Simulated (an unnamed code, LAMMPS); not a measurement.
## Forces and charges in amorphous Al2O3 (155 atoms)

Aim: energy, forces, charges and density of states of amorphous Al2O3 (155 atoms) at a fixed geometry.

Program: the unnamed code. Level of theory: Kohn-Sham DFT, PBE, PAW (set soft_2), plane waves. Results are calculated unless marked as measured.

**What experiment says.** The mean number of oxygen atoms around aluminium in anodized alumina glass was determined from the peak areas of a solid-state aluminium NMR spectrum (“Structure of alumina glass”, 2022, PMC8752723): number of O about Al 4.73.

**1. Set-up**

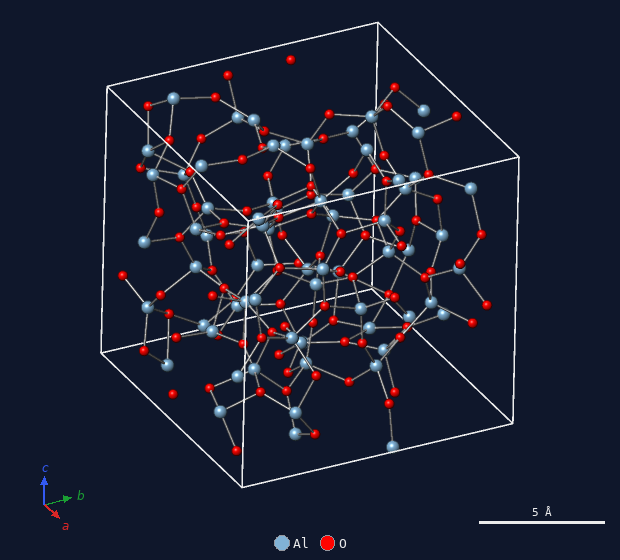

Start, viewed slightly off an axis; aluminium light blue, oxygen red. Bonds to atoms that aren't drawn are left out. Some periodic images of atoms are drawn too.

The cell holds 155 atoms: 62 Al and 93 O. Its edges and angles: a = 12.259 Å, b = 12.259 Å, c = 12.259 Å, α = 90.0°, β = 90.0°, γ = 90.0°. 155 atoms (62 Al, 93 O) placed at random at 2.85 g/cm³, melted at 5000 K for 10 ps at fixed volume with the Morse and Coulomb pair potential with partial charges (Pedone, Malavasi, Menziani, Cormack and Segre, J. Phys. Chem. B 110, 11780 (2006)). Quenched from 5000 K to 300 K at 20 K/ps and fixed volume, held 5 ps, then minimised at fixed cell.

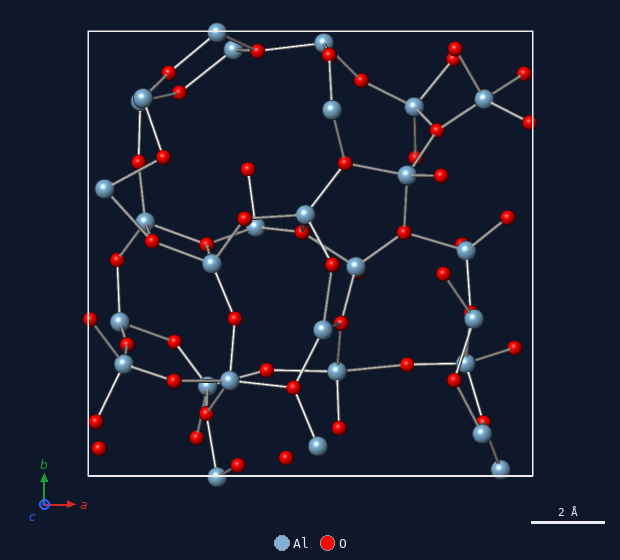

A slice 6 Å thick through the middle of the cell. Bonds to atoms that aren't drawn are left out.

Before any run, some limits are plain. The quench rate of 20 K/ps far exceeds what a furnace or splat quench reaches, so expect more defects and frozen-in strain than in a real sample. The network of bonds at the start is that of the classical potential that made the cell, and needn't be the one that DFT or experiment would give. Sampling is at Γ alone, for a cell whose shortest periodic width is 12 Å.

**2. The classical run that made the cell**

A classical potential supplies the starting structure, since it reaches far longer times than DFT.

This step: classical MD, Morse and Coulomb pair potential with partial charges (Pedone, Malavasi, Menziani, Cormack and Segre, J. Phys. Chem. B 110, 11780 (2006)) (LAMMPS 22 Jul 2025 - Update 4).

The input, in.lmp:

```
# melt-quench of Al62O93
units metal
atom_style charge
boundary p p p
region box block 0 12.2588 0 12.2588 0 12.2588
create_box 2 box
mass 1 26.9815   # Al
mass 2 15.9990   # O
create_atoms 1 random 62 207889 NULL overlap 1.5 maxtry 2000
create_atoms 2 random 93 207896 NULL overlap 1.5 maxtry 2000
pair_style hybrid/overlay pedone 5.5 coul/long 8.0
pair_coeff * * coul/long
pair_coeff 1 2 pedone 0.361581 1.900442 2.164818 0.9   # Al-O
pair_coeff 2 2 pedone 0.042395 1.379316 3.618701 22   # O-O
set type 1 charge 1.8
set type 2 charge -1.2
kspace_style pppm 1.0e-4
neigh_modify delay 0 every 1 check yes
thermo_style custom step time temp pe press density
thermo_modify norm yes
timestep 0.002
thermo 100
min_style cg
minimize 1e-4 1e-4 200 2000
reset_timestep 0
velocity all create 5000 207890 mom yes dist gaussian
fix lim all nve/limit 0.05
fix lan all langevin 5000 5000 0.2 207891 zero yes
thermo 500
run 1000 post no
unfix lim
unfix lan
thermo 833
fix md all nvt temp 5000 5000 0.2
run 5000 post no
unfix md
thermo 11750
fix md all nvt temp 5000 300 0.2
run 117500 post no
unfix md
thermo 1250
fix md all nvt temp 300 300 0.2
run 2500 post no
unfix md
thermo 100
min_style cg
minimize 0 1e-3 2000 20000
write_dump all custom glass.dump id type xs ys zs modify sort id
```

The run is started by

```sh
$ lmp -in in.lmp -log none -nocite
```

Numbers of over 12 decimals in the logs are rounded to 6 here.

Log:

```text
LAMMPS (22 Jul 2025 - Update 4)
Created orthogonal box = (0 0 0) to (12.2588 12.2588 12.2588)
Created 62 atoms
Created 93 atoms
PPPM initialization ...
  G vector (1/distance) = 0.37146312
  grid = 12 12 12
  estimated relative force accuracy = 9.1490955e-05
   Step          Time           Temp          PotEng         Press         Density
         0   0              0             -3.1034633      632862.84      2.8490279
        74   0.148          0             -13.397482     -73490.198      2.8490279
Minimization stats:
  Stopping criterion = energy tolerance
  Energy initial, next-to-last, final =
     -3.10346325888698  -13.3963412492241  -13.3974815291918
  Force two-norm initial, final = 348.62224 2.4883251
  Iterations, force evaluations = 74 86
   Step          Time           Temp          PotEng         Press         Density
[... 12 lines left out ...]
[... 1 line left out ...]
   Step          Time           Temp          PotEng         Press         Density
[... 12 lines left out ...]
   Step          Time           Temp          PotEng         Press         Density
[... 2 lines left out ...]
    125000   250            328.0792      -13.502942     -72423.407      2.8490279
    126000   252            311.09247     -13.508119     -82318.916      2.8490279
   Step          Time           Temp          PotEng         Press         Density
    126000   252            311.09247     -13.508119     -82318.916      2.8490279
    126014   252.028        311.09247     -13.544001     -80617.618      2.8490279
Minimization stats:
  Stopping criterion = linesearch alpha is zero
  Energy initial, next-to-last, final =
     -13.5081191164928  -13.5440009327403  -13.5440009327403
  Force two-norm initial, final = 14.727675 0.39791012
  Iterations, force evaluations = 14 61
```

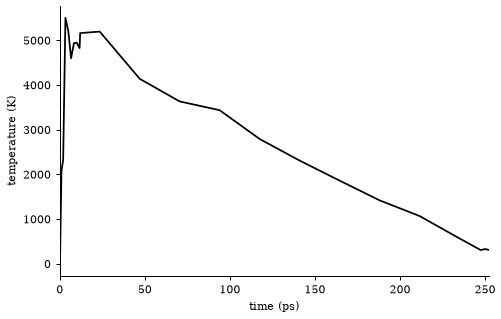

Temperature against time.

**3. Plane-wave single point**

The electrons are solved once, with the atoms held.

The input, input.yaml:

```yaml
crystal:
  lattice:
    - [12.2588, 0.0, 0.0]
    - [0.0, 12.2588, 0.0]
    - [0.0, 0.0, 12.2588]
  atoms:
    - { symbol: Al, position: [0.92778, 0.01368, 0.37643] }
    - { symbol: Al, position: [0.37866, 0.78293, 0.8894] }
    - { symbol: Al, position: [0.06278, 0.54028, 0.23068] }
    - { symbol: Al, position: [0.86786, 0.35276, 0.66743] }
    - { symbol: Al, position: [0.23905, 0.62078, 0.01026] }
    - { symbol: Al, position: [0.07149, 0.34572, 0.39298] }
    - { symbol: Al, position: [0.94844, 0.22058, 0.20062] }
    - { symbol: Al, position: [0.89102, 0.84704, 0.56398] }
    - { symbol: Al, position: [0.71564, 0.58732, 0.98176] }
    - { symbol: Al, position: [0.85058, 0.58718, 0.78402] }
    - { symbol: Al, position: [0.51693, 0.06645, 0.70919] }
    - { symbol: Al, position: [0.97691, 0.56899, 0.00304] }
    - { symbol: Al, position: [0.81574, 0.58645, 0.22241] }
    - { symbol: Al, position: [0.08049, 0.25103, 0.64914] }
    - { symbol: Al, position: [0.37701, 0.55956, 0.3697] }
    - { symbol: Al, position: [0.14256, 0.09391, 0.22043] }
    - { symbol: Al, position: [0.06348, 0.45483, 0.80622] }
    - { symbol: Al, position: [0.31862, 0.21407, 0.65209] }
    - { symbol: Al, position: [0.90144, 0.09206, 0.93624] }
    - { symbol: Al, position: [0.29039, 0.99693, 0.56268] }
    - { symbol: Al, position: [0.63383, 0.42351, 0.179] }
    - { symbol: Al, position: [0.85072, 0.50623, 0.47337] }
    - { symbol: Al, position: [0.80038, 0.02005, 0.17846] }
    - { symbol: Al, position: [0.52832, 0.32808, 0.65316] }
    - { symbol: Al, position: [0.4328, 0.76413, 0.12814] }
    - { symbol: Al, position: [0.69193, 0.20044, 0.23972] }
    - { symbol: Al, position: [0.12356, 0.84915, 0.68927] }
    - { symbol: Al, position: [0.53945, 0.98048, 0.18224] }
    - { symbol: Al, position: [0.25446, 0.36619, 0.21738] }
    - { symbol: Al, position: [0.25318, 0.61356, 0.76401] }
    - { symbol: Al, position: [0.54749, 0.0645, 0.96175] }
    - { symbol: Al, position: [0.32705, 0.00326, 0.83221] }
    [... 117 atom lines left out ...]
    - { symbol: O, position: [0.2099, 0.04731, 0.10245] }
    - { symbol: O, position: [0.43081, 0.80426, 0.76456] }
    - { symbol: O, position: [0.42163, 0.35678, 0.89616] }
    - { symbol: O, position: [0.87651, 0.04291, 0.06492] }
    - { symbol: O, position: [0.82592, 0.96066, 0.62988] }
    - { symbol: O, position: [0.65999, 0.08093, 0.75517] }
kpoints:
  mp_grid: { grid: [1, 1, 1] }
hamiltonian:
  xc: pbe
scf:
  occupations: { method: fixed }
output:
  forces: true
  stress: true
  populations: true
  dos:
    method: { smearing: { sigma: 0.08 } }
    de: 0.1
    projected: { site_lists: { Al: [Al], O: [O] } }
  eigenvalues: true
  write_density: true
  write_potential: true
  volumetric_format: npy
```

The run is started by

```sh
$ dft run input.yaml --threads 8 --pin off --max-ram 15872MiB --backend cpu --events-out ev --progress --plain --runs-dir out
```

Log:

```text
Engine: dft, aarch64-unknown-linux-gnu
Pseudopotentials: kind: paw
Pseudopotential: Al, paw, valence charge 3, recommended cutoff 420 eV (normal), Al.paw
Pseudopotential: O, paw, valence charge 6, recommended cutoff 420 eV (normal), O.paw
[... 5 lines on functional and potentials left out ...]
Crystal: 155 atoms, lattice volume = 1842.230 Å³
Basis set: ecut = 420 eV, 36041 PW (Γ), exchange–correlation on 180×180×180 points (8 copies of the dense FFT grid, shifted against one another)
Bands: 527, of which v1, the nominal top of the filled ones, is band 372 counted from 1 (371 counted from 0)
Symmetry: 1 space group operations
Space group: P1 (ITA 1), of the structure as read, at distance tolerance 1.2e-4 Å
k-points: 1
[... 5 lines on functional and potentials left out ...]
Initial density: superposition of atomic densities (neutral atoms: chi_scale 0, normalization atom), corrected by the library's trained network
Initial wavefunctions: pseudopotential atomic-orbital guess
Functional: x = pbe(κ = 0.804, μ = 0.219515), c = pbe(β = 0.066725)
SCF iter   1: F=—  HF=-86305.254236 eV  |F-HF|=—  |Δ(HF+E_count)|=         —  Δρ=2.20e-3  dr2=1.22e-1  ethr=1.77e-3  ⟨swp⟩=5.0  Hψ=1905  notcnv=0  defer=151
preconditioner: auto → Resta (q_TF=auto, 2.346 Å⁻¹)  ε∞=3.3  [insulator: Δε(μ)=3.189 eV  Ē_g=15.508 eV  n_scr=388 (ndim 8)  ℏωp=23.6 eV  f_vac=0.082  ε∞_Penn≈3.3]
SCF iter   2: F=—  HF=-86305.242034 eV  |F-HF|=—  |Δ(HF+E_count)|=   1.22e-2  Δρ=1.21e-3  dr2=2.93e-2  ethr=1.64e-5  ⟨swp⟩=2.0  Hψ=981  notcnv=0  defer=153
SCF iter   3: F=—  HF=-86305.248251 eV  |F-HF|=—  |Δ(HF+E_count)|=   6.22e-3  Δρ=5.36e-4  dr2=8.01e-3  ethr=3.94e-6  ⟨swp⟩=3.0  Hψ=685  notcnv=0  defer=153
SCF iter   4: F=—  HF=-86305.249467 eV  |F-HF|=—  |Δ(HF+E_count)|=   1.22e-3  Δρ=1.50e-4  dr2=4.92e-4  ethr=1.08e-6  ⟨swp⟩=3.0  Hψ=685  notcnv=0  defer=153
SCF iter   5: F=—  HF=-86305.249487 eV  |F-HF|=—  |Δ(HF+E_count)|=   2.05e-5  Δρ=1.00e-4  dr2=1.58e-4  ethr=6.61e-8  ⟨swp⟩=2.0  Hψ=702  notcnv=0  defer=153
SCF iter   6: F=—  HF=-86305.249453 eV  |F-HF|=—  |Δ(HF+E_count)|=   3.47e-5  Δρ=2.77e-5  dr2=1.70e-5  ethr=2.12e-8  ⟨swp⟩=2.0  Hψ=700  notcnv=0  defer=149
SCF iter   7: F=—  HF=-86305.253405 eV  |F-HF|=—  |Δ(HF+E_count)|=   3.95e-3  Δρ=1.07e-5  dr2=2.55e-6  ethr=2.28e-9  ⟨swp⟩=2.0  Hψ=899  notcnv=0  defer=149
SCF iter   8: F=—  HF=-86305.253405 eV  |F-HF|=—  |Δ(HF+E_count)|=   1.23e-7  Δρ=7.75e-6  dr2=9.58e-7  ethr=3.43e-10  ⟨swp⟩=2.0  Hψ=750  notcnv=0  defer=149
SCF iter   9: F=-86305.253404 eV  HF=-86305.253405 eV  |F-HF|=5.01e-8  |Δ(HF+E_count)|=   2.97e-7  Δρ=2.22e-6  dr2=8.04e-8  ethr=1.34e-11  ⟨swp⟩=22.0  Hψ=5266  notcnv=0
SCF 1 converged in 9 iterations: F = -86305.253404 eV  dr2 = 8.04e-8
  greatest PAW one-centre occupation: 0.865 electrons in one spin orbital (limit 2), on the O atom at site 119 (counted from 0), in its partial waves of l = 0
WARN: The input density's exchange-correlation potential varies sharply where the density is thin. Do not read a vacuum level from v_tot or v_xc, or from such a field of the output density. On a cell that repeats whose density bears no net charge and no dipole along the vacuum's axis use v_es (v_loc + v_h of the components); [...]
SCF converged after 9 iterations
Free energy (F): -86305.253404 eV
Harris-Foulkes:  -86305.253405 eV  (|F-HF|=5.01e-8)
Internal energy: -86305.253404 eV  (E = F + TS)
E sigma→0 (E₀):  -86305.253404 eV
Fermi energy:    4.744572 eV
--- Per-component energies (eV) ---
  E_band       = -1831.551346
  E_kinetic    = 18162.201423
  E_local      = -46032.011384  (includes V_loc(G=0)·N_el)
  E_nonlocal   = 5073.147116
  E_hartree    = 17643.879270
  E_xc         = -9433.267467
  E_vxc        = -10690.867438  (∫ρ·V_xc dr)
  E_paw        = -43753.715246  (= ΣΔE_a)
  E_vpaw       = -3632.005332  (= ΣTr[D̂ρ^β])
  E_aug_tail   = 0.235119  (compensation charges beyond the density's cutoff)
  E_ewald      = -27965.722236
  E_smearing   = -0.000000  (= −TS)
  E_closure    = -0.000000  (closes the sum)
  Σ components = -86305.253404   (vs F -86305.253404, Δ=0.00e0)
--- Forces (eV/Å), atoms counted from 1 ---
  atom   1  Al    -0.15167310     0.07933028     0.10632233
  atom   2  Al     0.70937114     0.25311714     0.31098265
  atom   3  Al     0.26186069     0.27951997     0.08576016
  atom   4  Al     0.23776812     0.03883671    -0.07519832
  atom   5  Al     0.11181428    -0.09826448     0.18902815
  atom   6  Al     0.39028450    -0.30697061     0.43723147
  atom   7  Al     0.43953651    -0.43104982    -0.21580604
  atom   8  Al     0.01959386     0.24779255    -0.36051123
  atom   9  Al    -0.23913164    -0.28955953     0.09660634
  atom  10  Al    -0.37884363    -0.63547162     0.10512647
  atom  11  Al    -0.20771626    -0.28669805     0.16180274
  atom  12  Al     0.37927248    -0.07585876     0.21603655
  atom  13  Al     0.05515417     0.59690999     0.13617513
  atom  14  Al    -0.33171247    -0.22534005    -0.22262749
[...]
atom 154  O     -0.40689039    -0.12587550     0.18300377
  atom 155  O     -0.57360682    -0.25549732    -0.51767784
  max |Σ_I F_I| component: 1.15e-4 eV/Å
--- Stress (GPa, compression-positive) ---
        3.737608      -0.940072      -0.409675
       -0.940060       3.103022       0.579851
       -0.409669       0.579848       3.488447
  P = ⅓ Tr σ = 3.4430 GPa (34.430 kbar)
--- Band table (eV) ---
  k-point 0: bands = ["-14.8668", "-14.6988", "-14.6074", "-14.5430", [... 511 levels ...], "15.1846", "15.1978", "15.2248", "15.2504", "15.2733", "15.3288", "15.3320", "15.3630", "15.3894", "15.4379", "15.4674", "15.4857"]
--- Löwdin populations: 155 sites ---
  site symbol       q [e]
     0     Al      1.6207
     1     Al      1.6214
     2     Al      1.6183
[...]
154      O      6.8430
  spilling = 0.008474 (of n_electrons = 744.000000)
```

Run time: 23 s. Hardware: 8 threads of Arm Neoverse V2, shared host; peak memory 2.7 GiB.

Reading the cycles: dr2 is the Hartree energy of the density residual (eV), the measure of convergence; HF is the Harris–Foulkes estimate of the energy, which meets the free energy F at convergence.

The program notes that the exchange-correlation potential is rough where the density is thin.

The run gave:

```yaml
free_energy: -86305.2534 eV
free_energy_per_atom: -556.8081 eV/atom
scf_cycles: 9
pressure: 3.443 GPa
r_m_s_force_component: 0.373 eV/Å
longest_force: 1.57 eV/Å
fermi_energy: 4.745 eV
spacing_of_highest_filled_and_lowest_empty_level: 3.102 eV
spilling_of_the_projection: 0.008474
```

Neighbours are counted within 2.23 Å (O-Al).

Length of the force by element and coordination:

```
element  coordination  atoms  mean length of the force (eV/Å)  spread  least   most
     Al           all     62                            0.465   0.204  0.142   1.02
     Al             4     52                            0.452   0.193  0.142  0.914
     Al             5     10                            0.535   0.244  0.202   1.02
      O           all     93                            0.660   0.298  0.151   1.57
      O             2     23                            0.832   0.285  0.284   1.57
      O             3     68                            0.597   0.281  0.151   1.42
      O             4      2                            0.789  0.0987  0.691  0.888
```

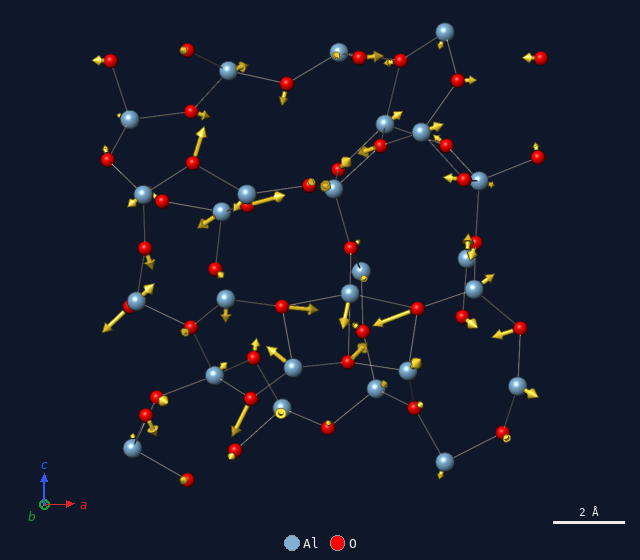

Forces as arrows; the longest in the cell is 1.57 eV/Å. Drawn is a slice 4 Å thick, seen along the normal of the ac plane. Bonds to atoms that aren't drawn are left out.

Löwdin charges by element and coordination (they lack the spilled electrons, 0.041 e an atom on average):

```
element  coordination  atoms  mean charge (e)  spread   least    most
     Al           all     62             1.37  0.0241    1.31    1.42
     Al             4     52             1.38  0.0172    1.34    1.42
     Al             5     10             1.34  0.0182    1.31    1.36
      O           all     93           -0.848   0.018  -0.895  -0.801
      O             2     23           -0.870  0.0139  -0.895  -0.835
      O             3     68           -0.842  0.0111  -0.868  -0.809
      O             4      2           -0.807   0.006  -0.813  -0.801
```

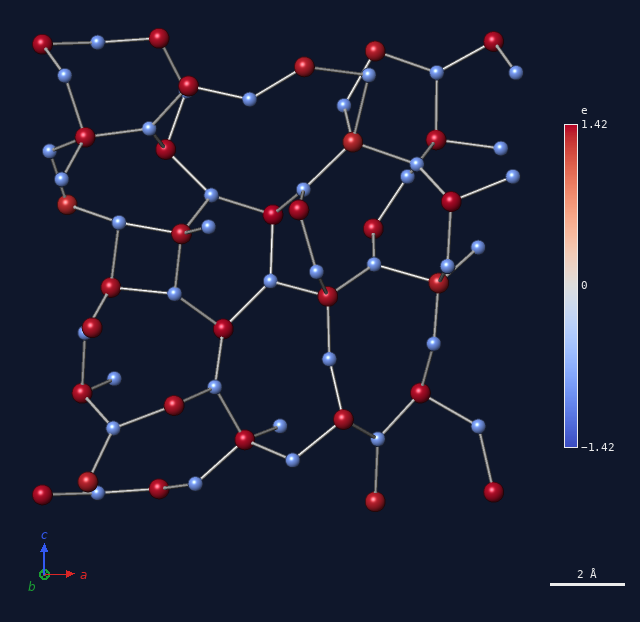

Atoms coloured by Löwdin charge. Drawn is a slice 4 Å thick, seen along the normal of the ac plane.

Density of states as counts of states in windows of 1 eV (from the Fermi level), total and the larger projections:

```
from (eV)  to (eV)  total   O p  Al p  Al s
      -14       -8    0.0   0.0   0.0   0.0
       -8       -7   14.5  10.9   0.9   2.5
       -7       -6   60.4  45.9   4.5   8.6
       -6       -5   71.2  55.9   9.2   4.1
       -5       -4   91.5  76.3  10.8   2.2
       -4       -3  102.6  91.3   8.2   1.0
       -3       -2   98.2  91.7   4.0   0.4
       -2       -1   85.7  81.3   2.6   0.2
       -1        0   33.3  31.8   0.9   0.1
        0        1    0.5   0.5   0.0   0.0
        1        2    0.0   0.0   0.0   0.0
        2        3    0.3   0.0   0.0   0.2
        3        4    1.7   0.0   0.1   1.1
        4        5   10.2   1.3   3.5   2.7
```

The curve was stored every 0.100 eV, coarse against its broadening of 0.08 eV, so these counts are rough.

With fixed occupations the program's Fermi level is the highest filled level; weight inside the gap is the broadening of levels at its edges.

Between -20 and -14 eV lie 186 more states.

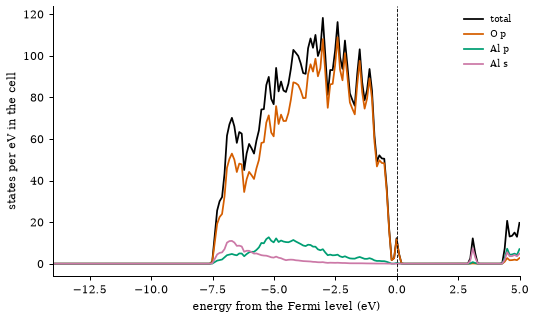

Total and projected density of states, with the broadening of the input.

The levels nearest the highest filled one (over half full), pooled over k-points and spins:

```
level less the highest filled one (eV)  occupation
                                -0.543           2
                                -0.496           2
                                -0.456           2
                                -0.408           2
                                -0.340           2
                                     0           2
                                  3.10           0
                                  4.46           0
                                  4.54           0
                                  4.71           0
                                  4.84           0
                                  4.99           0
```

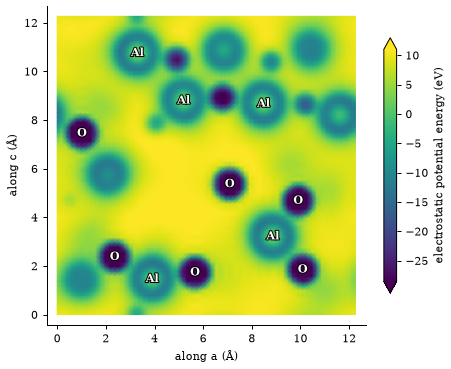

Electrostatic potential energy in the ac plane at fractional y = 0.199, with atoms of Al and O within 0.2 Å of it. With pseudopotentials it is smooth inside the atoms' cores, unlike the true potential. The map starts off the cell's origin, so that atoms lie inside it.

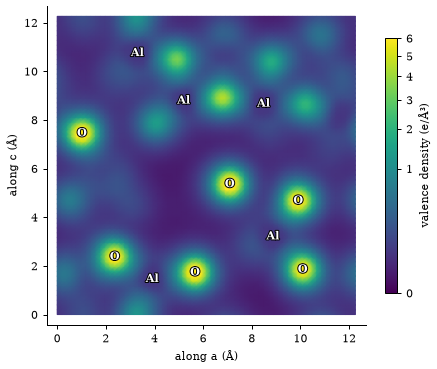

Valence density in the ac plane at fractional y = 0.199, with atoms of Al and O within 0.2 Å of it. It is the smooth field of the valence electrons, not physical close to the nuclei. The map starts off the cell's origin, so that atoms lie inside it. The colour scale is stretched toward low values.

Mean Löwdin charges: Al +1.37, O -0.85 e (they miss 0.85 % of the electrons, so they add up to more than the cell's charge). The largest share in the top eV of filled states is O p (97 % of the projected weight), and in the lowest eV of empty states Al s (63 % of the projected weight).

(Part 1 of 2 ends here.)

[Logs are printed without paths, hosts, clocks, repeated set-up lines and the standing remarks that a program may print on its own settings, such as how far it seeks lower states.]

[Hosts, paths, dates, database ids (printed as entryN), source tags and the programs' standing remarks are cut or masked in the printed files.]
